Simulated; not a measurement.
# Vibrational spectrum of crystalline CaZn

CaZn (space group Pm3̄m, No. 221), a = 3.543 Å. Frequencies computed with LDA by density-functional perturbation theory on 3 × 3 × 3 wavevectors (a plane-wave cutoff of 420 eV and 12 × 12 × 12 k-points), at the computed lattice constants. Acoustic and optical branches have colours of their own. The density of states is smoothed a little.

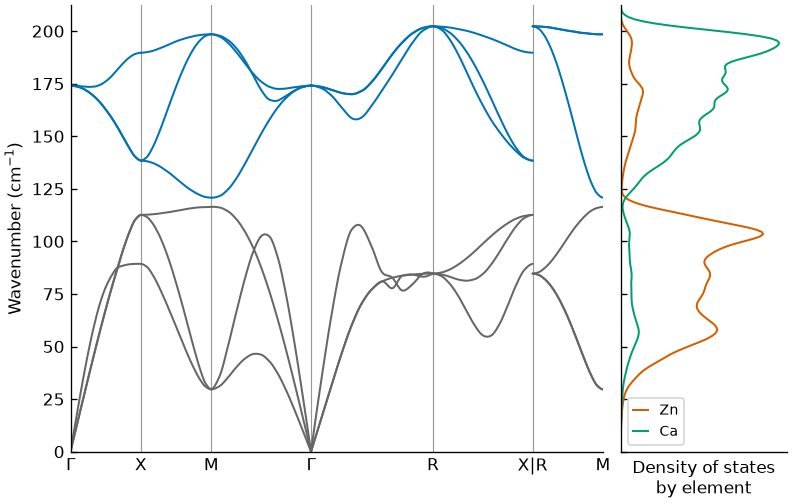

The primitive cell holds two atoms, which makes six branches: three acoustic ones and three optical ones. In the lowest 30 % of the frequency range Zn has 82 % of the density of states, in the highest quarter Ca has 89 %. At 300 K the thermal energy kT corresponds to 209 cm⁻¹; the harmonic heat capacity then reaches 97 % of the classical 3R per mole of atoms. The zero-point energy comes to 23.4 meV per atom.

The structure is taken as given: this run doesn't tell whether it is the form that the compound takes at room conditions.

Run time: 2.3 min on 2 threads of Intel Xeon Platinum 8488C (Sapphire Rapids), shared host (DFPT phonons, LDA, CaZn, 2 atoms, k-mesh 12×12×12, cutoff 420 eV, q-mesh 3×3×3).
